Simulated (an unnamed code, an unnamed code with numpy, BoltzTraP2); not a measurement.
# AgCl (Chlorargyrite): |S| of electrons against n = N_ionised, fitted and tested on a withheld row

The database entry behind the starting cell differs from later determinations by our own check (an axis about 1.4 % short against later determinations), so it need not match the best structure at ambient conditions.

System: AgCl (Chlorargyrite), 1 Ag and 1 Cl in the cell, space group Fm-3m. Cell as run: a = 3.868, b = 3.868, c = 3.868 Å, angles 60.0, 60.0, 60.0°, 2 atoms. From the study “AgCl (Chlorargyrite): polar coupling, polarons and model mobilities”.

Method: DFT LDA, scalar-relativistic, plane waves, PAW (unnamed code). Settings shared by all rows: cutoff 420 eV. The relaxation-time mobilities include in-scattering, computed again from the inputs after a first pass without it. The continuum model cannot tell whether a carrier traps itself on a few atoms, as holes do in many halides and oxides. Two models stand side by side: the polaron model dresses the carrier and counts polar modes alone, while the relaxation-time model keeps the bare mass and adds acoustic and impurity scattering, so their mobilities need not agree. Hellwarth's formula also reads low where kT is well under the phonon energy, by about 3kT/2ħω. These are closed-form models on parabolic, isotropic bands, good for trends.

Parabolic valleys; elastic rates added, polar scattering with in-scattering (Rode's ladder).

Results; the value marked ? is withheld:

| n = N_ionised (cm⁻³) | \|S\| of electrons (μV/K) |
| --- | --- |
| 1.000e15 | 913 |
| 1.000e16 | 715 |
| 1.000e17 | ? |
| 1.000e18 | 330 |
| 1.000e19 | 155 |
| 1.000e20 | 43 |

**Question.** What |S| of electrons should the row at n = N_ionised = 1.000e17 cm⁻³ hold? Fit a suitable law to the other rows.

**Law.** For a non-degenerate semiconductor the Seebeck coefficient moves by (k/e) ln 10 = 198 μV/K for each decade of carriers, a straight line in log10 n. Only rows with |S| over 200 μV/K (a picked bound, near the onset of degeneracy) and past any maximum of |S| are used. In symbols, S = c0 + c1 log10 n, with |S| of electrons in μV/K.

**Fit.** Least squares on 3 rows: the means are 16.3333 for log10 n and 652.667 for the value; the sums about the means are Sxx = 4.66667 and Sxy = -905.667. So c1 = Sxy/Sxx = -194.07 and c0 = 652.667 − c1 × 16.3333 = 3822.5.

| n = N_ionised (cm⁻³) | log10 n | computed | fit | computed − fit |
| --- | --- | --- | --- | --- |
| 1.000e15 | 15 | 913 | 911.5 | 1.5 |
| 1.000e16 | 16 | 715 | 717.4 | -2.4 |
| 1.000e18 | 18 | 330 | 329.2 | 0.8 |

The slope is -194 μV/K a decade, 98 % of the non-degenerate 198.

**Prediction.** At n = N_ionised = 1.000e17 cm⁻³, log10 n = 17, so the law predicts 523.3 μV/K. The computed value is 519 μV/K, 4.3 below the prediction (0.8 % of it). The row lies between fitted rows, so this is an interpolation.

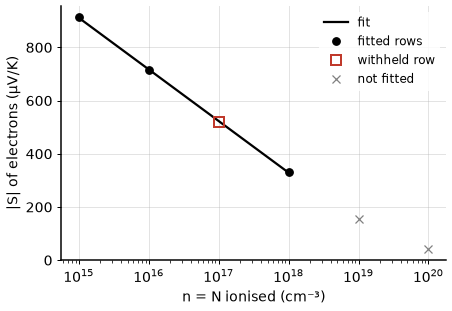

The rows, the fitted law and the withheld row.

Measured cost of this study's runs, whether or not they are used above (LDA, AgCl, 2 atoms), all on 4 threads of Arm Neoverse V1, shared host:

| program | run | k-mesh | cutoff | dense mesh | runs | wall time |
| --- | --- | --- | --- | --- | --- | --- |
| unnamed code | SCF | 6×6×6 | 420 eV | – | 1 | 0.5 s |
| unnamed code | SCF | 8×8×8 | 420 eV | – | 1 | 0.96 s |
| unnamed code | SCF, dense-mesh levels and bands, from a saved state | 8×8×8 | 420 eV | 20×20×20 | 1 | 2.7 s |
| unnamed code | SCF and states at listed k-points, from a saved state | 8×8×8 | 420 eV | – | 1 | 1.5 s |
| BoltzTraP2 | BoltzTraP2 interpolation and integration | – | – | 20×20×20 | 1 | 5.9 s |
| unnamed code | SCF and states at listed k-points | 8×8×8 | 420 eV | – | 6 | 1 to 1.6 s each |
| unnamed code | DFPT phonons | 8×8×8 | 420 eV | – | 1 | 16 s |

[Hosts, paths, dates, database ids (printed as entryN), source tags and the programs' standing remarks are cut or masked in the printed files.]
